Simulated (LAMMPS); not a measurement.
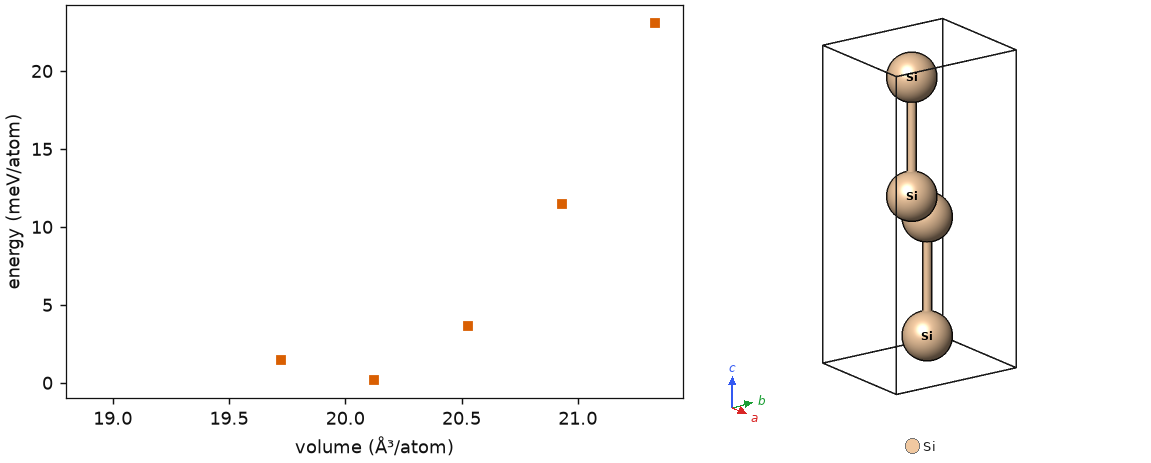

The figure shows the energy against volume for Si, space group P6_3/mmc (No. 194). The conventional cell is drawn beside the plot.

Structure:
```cif
data_structure
_symmetry_space_group_name_H-M 'P 1'
_symmetry_Int_Tables_number 1
_cell_length_a 3.8313
_cell_length_b 3.8313
_cell_length_c 6.3326
_cell_angle_alpha 90.000
_cell_angle_beta 90.000
_cell_angle_gamma 120.000
_cell_volume 80.50
loop_
_atom_site_label
_atom_site_type_symbol
_atom_site_fract_x
_atom_site_fract_y
_atom_site_fract_z
_atom_site_occupancy
Si1 Si 0.66667 0.33333 0.93699 1
Si2 Si 0.33333 0.66667 0.43699 1
Si3 Si 0.66667 0.33333 0.56301 1
Si4 Si 0.33333 0.66667 0.06301 1
```

How it was computed, with LAMMPS 22 Jul 2025 update 4: interatomic potential or force field; energies at scaled volumes of the given cell, shape and fractions fixed unless a setting frees them, counted from the fit's minimum, third-order Birch-Murnaghan fit.

- method: Tersoff
- potentials: SiCGe.tersoff Si(B)

The points at volume 18.92 Å³/atom and 19.32 Å³/atom are left out of the plot. What values does the calculation give there?

```
volume (Å³/atom)  energy (meV/atom)
           18.92              20.81
           19.32               8.12
```

Note: shape and atomic fractions are frozen while scaling, which makes layered, chain and framework solids too stiff.

The LAMMPS run behind this took 0.1 s of wall time on one thread of Arm Neoverse V1. Command: `lmp -in in.lammps -log none -nocite`. The host was shared with other jobs.
